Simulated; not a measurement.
# Electron–phonon coupling in Al

Aluminum (Al, space group Fm3̄m, No. 225), with a = 3.975 Å. Computed with LDA: phonons by linear response on 4 × 4 × 4 wavevectors.

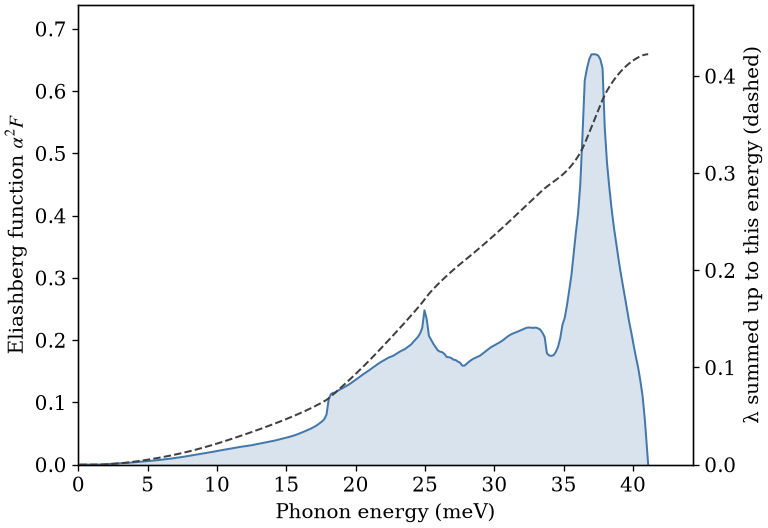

α²F counts the phonons at each energy, weighted by how strongly they scatter electrons at the Fermi level; λ is twice the integral of α²F(ω)/ω. The dashed line ends at λ = 0.42. Half of it comes from phonons under 27.9 meV, although α²F peaks at 37.2 meV: each phonon counts with one over its energy. The logarithmic mean of the phonon energies, weighted by the coupling, is 25.0 meV. With μ* = 0.1 for the Coulomb repulsion the Allen–Dynes formula turns these numbers into a superconducting transition near 2 K, an estimate that depends strongly on λ and μ*. The measured transition lies at 1.18 K.

Run time: 2.4 min on 2 threads of Intel Xeon Platinum 8488C (Sapphire Rapids), shared host (DFPT phonons and electron-phonon coupling, LDA, Al, 1 atom, k-mesh 16×16×16, cutoff 598.6 eV, q-mesh 4×4×4).
